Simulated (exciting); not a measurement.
Mg

```cif
data_structure
_symmetry_space_group_name_H-M 'P 1'
_symmetry_Int_Tables_number 1
_cell_length_a 3.2093
_cell_length_b 3.2093
_cell_length_c 5.2103
_cell_angle_alpha 90.000
_cell_angle_beta 90.000
_cell_angle_gamma 120.000
_cell_volume 46.47
loop_
_atom_site_label
_atom_site_type_symbol
_atom_site_fract_x
_atom_site_fract_y
_atom_site_fract_z
_atom_site_occupancy
Mg1 Mg 0.66667 0.33333 0.75000 1
Mg2 Mg 0.33333 0.66667 0.25000 1
```

Space group P6₃/mmc.

The calculation used Kohn-Sham DFT of a periodic cell, PBE, all-electron LAPW+lo, shipped species files in exciting sodium.

The calculation treats all electrons.

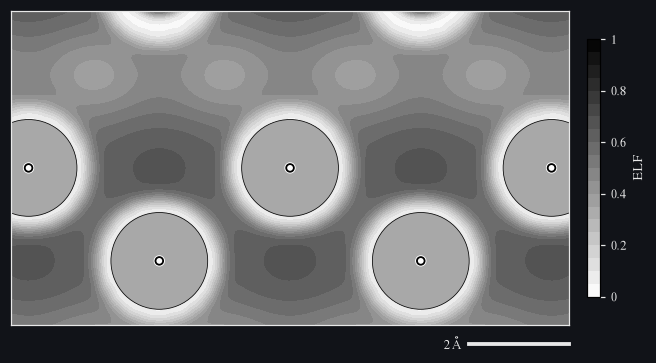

Figure 1. ELF on the (110) plane of the conventional cell. Circles mark the nuclei in the plane (Mg). Grey discs cover the atomic cores.

What does the map show?

Answer.
- The plane passes through Mg nuclei.
- Mg–Mg (3.20 Å): the ELF reaches about 0.60 near the midpoint.

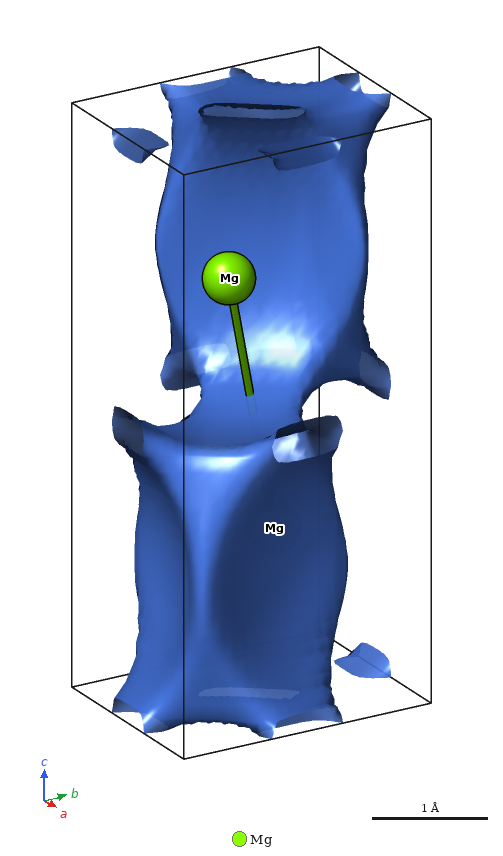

Figure 2. Isosurface of the ELF at 0.55 (blue), seen slightly off an axis. Core shells and regions of very low density are left out. Sticks mark near contacts.

Identify the bonds, lone pairs and shells in this picture.

Answer. The ELF exceeds this value in one network that runs through the whole crystal, counted in one cell of 2 atoms. Any copies at cell faces, edges or corners count once. There are no localised bonds or lone pairs at this value.

The PBE single point behind this (2 atoms in its input) took 1.8 min of wall time on one thread of Arm Neoverse V2. Launch command: `OMP_NUM_THREADS=1 exciting_smp`. The host was shared, so the time is rough.
